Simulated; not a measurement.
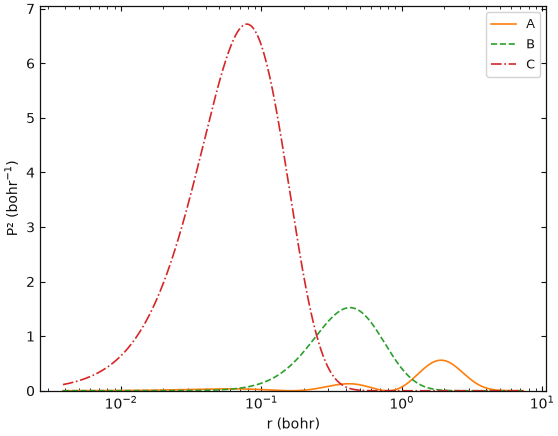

System: the aluminium ion Al²⁺, configuration [Ne] 3s1 (high spin). Theory: scalar-relativistic Kohn-Sham, LDA (Slater exchange, Perdew-Zunger correlation), spin-polarised, spherical densities, finite nucleus (computed with the in-house radial solver).

```
Z 13
configuration [Ne] 3s1
relativity scalar-relativistic
functional lda,pz
spin polarised
nucleus finite rms 3.061 fm
c 137.035999084
```

Launched within a batch that task.json describes:
```bash
python run_ks.py task.json out
```

The plot shows the radial probability densities P² of 3s up, 2p up and 1s up.

> Which curve belongs to which orbital?

A is 3s up; B is 2p up; C is 1s up. 1s up: outer maximum at 0.0786 bohr, ⟨r⟩ = 0.121 bohr, 0 nodes, eigenvalue −1525 eV; 2p up: outer maximum at 0.427 bohr, ⟨r⟩ = 0.602 bohr, 0 nodes, eigenvalue −90.4 eV; 3s up: outer maximum at 1.90 bohr, ⟨r⟩ = 2.18 bohr, 2 nodes, eigenvalue −24.6 eV.

Time and hardware: the run behind this needed 0.11 s of wall time on one thread (processor not recorded).
